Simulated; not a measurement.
# CsBi2 (Fd-3m): relaxations under a series of pressures from a Python script

How does CsBi2 (Fd-3m) give way under pressure? A script is to give relaxations under a series of pressures; the system is CsBi2 (Fd-3m).

Computed with an electronic-structure code through its Python package. Level of theory: DFT PBE, plane waves, PAW.

**1. The structure**

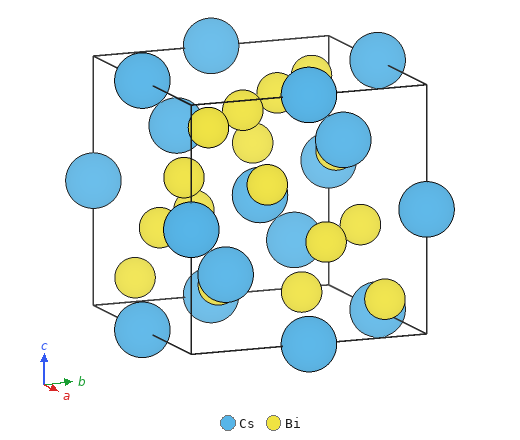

The structure that the script starts from, seen slightly off an axis (caesium blue, bismuth yellow). The cell is the conventional one. Atoms on cell faces are repeated.

No structure file is read: the coordinates are typed or built in the script.

**2. The script**

compress_csbi2.py reads:

```python
"""Volume and enthalpy of CsBi2 against pressure."""

import argparse

import dft as az
import numpy as np

parser = argparse.ArgumentParser(description="Volume and enthalpy of CsBi2 against pressure.")
parser.add_argument("--kspacing", type=float, required=True, help="k-point sampling")
parser.add_argument("--cutoff", type=float, required=True, help="plane-wave cutoff (eV)")
parser.add_argument("--xc", required=True, help="exchange-correlation functional")
parser.add_argument("--sigma", type=float, required=True, help="smearing width (eV)")
args = parser.parse_args()

def edges_and_angles(cell):
    cell = np.asarray(cell)
    a, b, c = np.linalg.norm(cell, axis=1)
    cosines = cell[1] @ cell[2] / (b * c), cell[0] @ cell[2] / (a * c), cell[0] @ cell[1] / (a * b)
    return (a, b, c, *np.degrees(np.arccos(cosines)))


def main() -> None:
    vectors = np.array([
        [0.0, 4.87958825, 4.87958825],
        [4.87958825, 0.0, 4.87958825],
        [4.87958825, 4.87958825, 0.0],
    ])
    cell = (
        az.Lattice.of(vectors)
        .atom("Cs", [0.5, 0.5, 0.5])
        .atom("Cs", [0.75, 0.75, 0.75])
        .atom("Bi", [0.625, 0.125, 0.125])
        .atom("Bi", [0.125, 0.125, 0.125])
        .atom("Bi", [0.125, 0.125, 0.625])
        .atom("Bi", [0.125, 0.625, 0.125])
    )

    model = (
        cell.calculation()
        .kpoints(spacing=args.kspacing)
        .basis(args.cutoff)
        .functional(args.xc)
        .occupations(az.OccupationsMethod.COLD, width=args.sigma)
    )

    # H = F + PV, with 1 GPa A^3 = 1/160.21766 eV
    rows = []
    for pressure in [0, 5, 10, 20]:
        out = model.relax(cell=True, pressure=pressure, force_tolerance=0.05).run(threads=1, pin="off")
        cell = out.lattice.cell_ang
        n_atoms = len(out.lattice.sites)
        volume = abs(np.linalg.det(cell)) / n_atoms
        enthalpy = out.report["free_energy_ev"] / n_atoms + pressure * volume / 160.21766
        rows.append((pressure, volume, enthalpy, *edges_and_angles(cell)))
        print(f"{pressure} GPa done: {volume:.4f} A^3/atom")

    print(" P (GPa)  V (A^3/atom)  H (eV/atom)     a       b       c")
    for row in rows:
        print("{:8.1f} {:12.4f} {:14.5f} {:7.4f} {:7.4f} {:7.4f}".format(*row[:6]))
    p, v = np.array([row[0] for row in rows], float), np.array([row[1] for row in rows])
    print("mean bulk modulus between rows (GPa):", np.round(-np.diff(p) / np.diff(np.log(v)), 1))


if __name__ == "__main__":
    main()
```

**3. Running it**

Command:

```bash
> python compress_csbi2.py --kspacing 0.29 --cutoff 450.0 --xc PBE --sigma 0.1
```

Standard output:

```text
0 GPa done: 39.9493 A^3/atom
5 GPa done: 34.7762 A^3/atom
10 GPa done: 31.7877 A^3/atom
20 GPa done: 28.1619 A^3/atom
 P (GPa)  V (A^3/atom)  H (eV/atom)     a       b       c
     0.0      39.9493   -10154.91985  6.9726  6.9726  6.9726
     5.0      34.7762   -10153.76332  6.6576  6.6576  6.6576
    10.0      31.7877   -10152.72824  6.4611  6.4611  6.4611
    20.0      28.1619   -10150.86859  6.2055  6.2055  6.2055
mean bulk modulus between rows (GPa): [36.1 55.6 82.6]
```

Wall time 1.7 min (1 thread of Arm Neoverse V2, shared host); peak memory 0.59 GiB.

**4. The runs side by side**

From the records of these 4 runs:

```csv
run,pressure asked (GPa),energy from run 1 (meV/atom),final volume (Å³/atom),pressure (GPa),SCF cycles in all,CPU time (s)
1,0,0.00,39.95,0.01,24,21
2,5,71.25,34.78,4.99,29,24
3,10,207.58,31.79,9.98,35,28
4,20,535.80,28.16,19.97,35,28
```

Energies are free energies F = E - TS of the smeared occupations. 

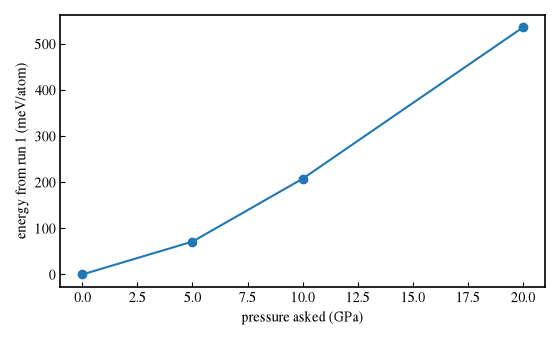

Energy against pressure asked; lines join the points.

**5. The relaxation of run 1, step by step**

Relaxation path:

| step | E - E(step 1) (eV/cell) | largest force component (eV/Å) | pressure (GPa) | volume (Å³) |
| --- | --- | --- | --- | --- |
| 1 | 0.0000 | 0.0000 | 0.89 | 232.37 |
| 2 | -0.0185 | 0.0000 | 0.16 | 238.31 |
| 3 | -0.0191 | 0.0000 | 0.01 | 239.70 |
| 4 | -0.0200 | 0.0000 | 0.01 | 239.70 |

Step 1 is the start. Step 4 repeats the geometry before it on a plane-wave basis chosen anew for that cell, so its energy need not be comparable with the rows above.

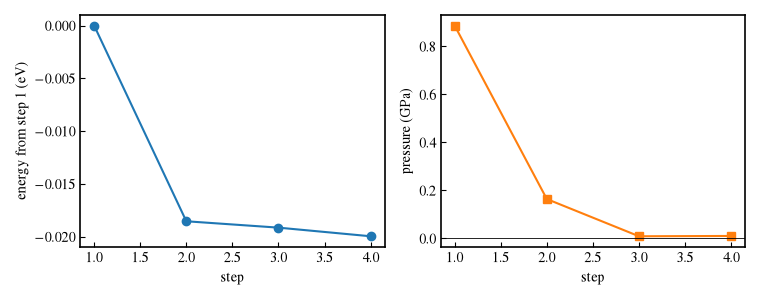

Energy and pressure along the relaxation.

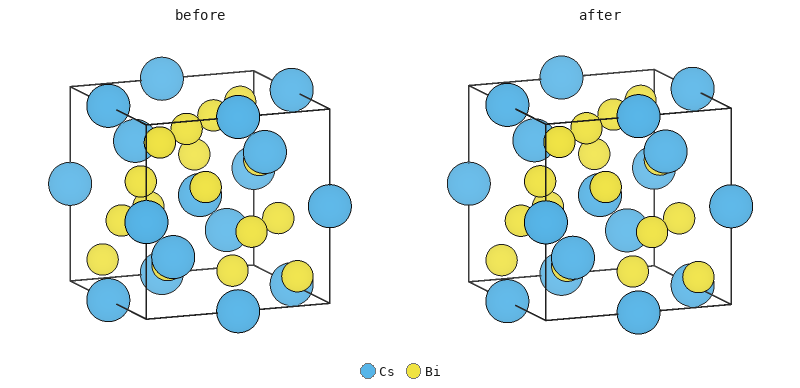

The structure before (left) and after (right) the relaxation, drawn at the same scale. The change is too small to see at this scale.

Lengths and angles in the start's conventional setting:

«Before» is this run's own start.

|  | before | after | change |
| --- | --- | --- | --- |
| a (Å) | 9.759 | 9.861 | +1.0 % |
| b (Å) | 9.759 | 9.861 | +1.0 % |
| c (Å) | 9.759 | 9.861 | +1.0 % |
| volume (Å³/atom) | 38.73 | 39.95 | +3.2 % |
| shortest distance (Å) | 3.450 | 3.486 | +1.0 % |
| space group (0.01 Å) | Fd-3m | Fd-3m | same |

Forces and stress were held to the start's 48 operations: a distortion of lower symmetry was not tested.

**6. The relaxation of run 4, step by step**

Relaxation path:

```
step  E - E(step 1) (eV/cell)  largest force component (eV/Å)  pressure (GPa)  volume (Å³)
   1                   0.0000                          0.0000            0.89       232.37
   2                   0.7298                          0.0000            7.15       200.02
   3                   2.9679                          0.0000           18.91       170.81
   4                   3.2465                          0.0000           20.27       168.53
   5                   3.1911                          0.0000           20.00       168.97
   6                   3.1948                          0.0000           19.97       168.97
```

Step 1 is the start. Step 6 repeats the geometry before it on a plane-wave basis chosen anew for that cell, so its energy need not be comparable with the rows above.

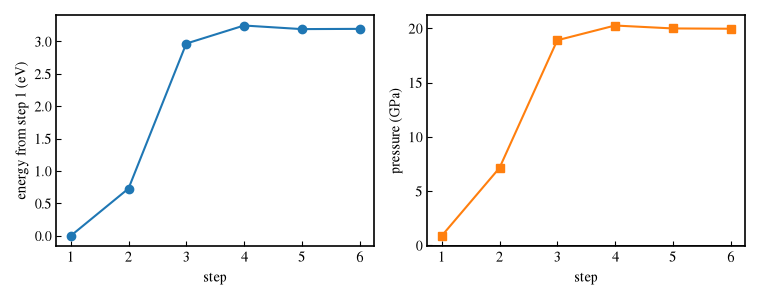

Energy and pressure along the relaxation.

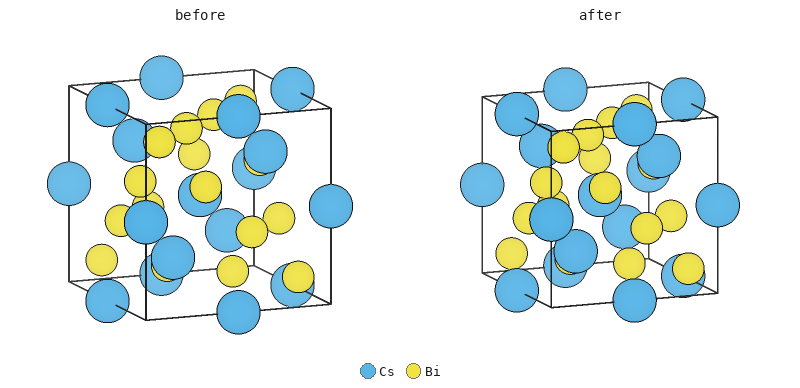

The structure before (left) and after (right) the relaxation, drawn at the same scale.

Lengths and angles in the start's conventional setting:

«Before» is this run's own start.

|  | before | after | change |
| --- | --- | --- | --- |
| a (Å) | 9.759 | 8.776 | -10.1 % |
| b (Å) | 9.759 | 8.776 | -10.1 % |
| c (Å) | 9.759 | 8.776 | -10.1 % |
| volume (Å³/atom) | 38.73 | 28.16 | -27.3 % |
| shortest distance (Å) | 3.450 | 3.103 | -10.1 % |
| space group (0.01 Å) | Fd-3m | Fd-3m | same |

The run keeps the 48 symmetry operations of the start, so it could not have lowered the symmetry.

Under a set pressure the enthalpy E + pV is minimised, so E itself may rise.

**7. What came out**

```
                                   quantity             value
bulk modulus between neighbouring pressures  36.1 to 82.6 GPa
                              runs compared                 4
                            range of energy   535.80 meV/atom
```

What this shows: The crystal stiffens as it is compressed. The volume falls from 39.95 Å³ an atom at 0 GPa to 28.16 at 20 GPa, by 29.5 %. Between 0 and 5 GPa, -V dP/dV is about 36 GPa, a mean over that step. In run 1, the volume grew by 3.2 % over 2 moves, and the space group stayed Fd-3m. In run 4, the volume shrank by 27.3 % over 4 moves under the 20 GPa asked, and the space group stayed Fd-3m. Notes:
- At a fixed pressure a relaxation lowers the enthalpy F + PV, while F alone can rise.
- The mesh is modest for a metal, so energies can be off by several to tens of meV an atom and pressures by half a GPa or more; differences at equal mesh fare better.
- Spin-orbit coupling, which matters for elements this heavy, is left out.
- This cell is a computed structure, which may not be the phase found in nature.
- Symmetry holds the cell in this phase, so another phase that may be stable under pressure is not reached.
